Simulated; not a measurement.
## MgTe (F-43m): how ε∞ follows the gap

The empty bands of MgTe (F-43m) are shifted up rigidly by Δ, and ε∞ is computed for each shift.

Cell: a, b, c = 4.571, 4.571, 4.571 Å (primitive vectors), 2 atoms.

Method: PBE, independent particles, k-mesh 6×6×6 with interpolation inside its cells, Gaussian parameter 0.1 eV.

Launch of the response step: `dft run input.yaml --threads 4 --pin off --max-ram 8192MiB --backend cpu --events-out ev --progress --plain --runs-dir out`. The series took 84 s in all, on 4 threads of AMD EPYC (Zen 3), on a shared host.

```tsv
Δ (eV)	ε∞
0.00	?
0.40	5.685
0.80	5.371
1.20	5.099
1.60	4.860
2.00	4.649
```

With one effective transition at E₀ and fixed dipole strength, ε∞ − 1 = A/(E₀ + Δ), so 1/(ε∞ − 1) is linear in Δ.

Working, on the rows shown:

| x = Δ (eV) | y = 1/(ε∞ − 1) |
| --- | --- |
| 0.4 | 0.213447 |
| 0.8 | 0.228781 |
| 1.2 | 0.243962 |
| 1.6 | 0.259067 |
| 2 | 0.274048 |

Means: x̄ = 1.2, ȳ = 0.24386. Σ(x − x̄)(y − ȳ) = 0.0606, Σ(x − x̄)² = 1.6. Slope = 0.0606 / 1.6 = 0.03787; intercept = ȳ − slope · x̄ = 0.19841. Turned back into ε∞, the line misses the rows shown by at most 0.0025.

Q: What does the fit predict for the withheld row, and how well does it do?

A: At x = 0 the line gives y = 0.19841, that is 6.040. The run gave 6.053, so the extrapolation is off by 0.013, 0.9 % of the range in the table.

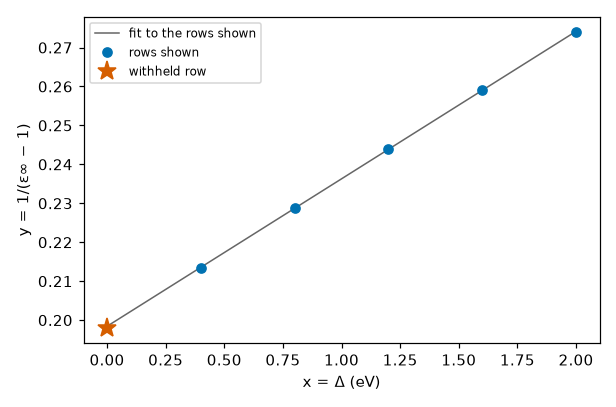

Refitted with all rows, the slope is 0.03805 and the intercept 0.19815. These give E₀ = intercept/slope = 5.2 eV, far above the least direct gap of 2.42 eV: most of the screening comes from transitions well over the edge. Over the first step ε∞ falls by 15 % per eV. Excitons are left out and so are local fields; PBE gaps are as a rule too small. Spin-orbit coupling is left out.

[Logs are printed without paths, hosts, clocks, repeated set-up lines and the standing remarks that a program may print on its own settings, such as how far it seeks lower states.]
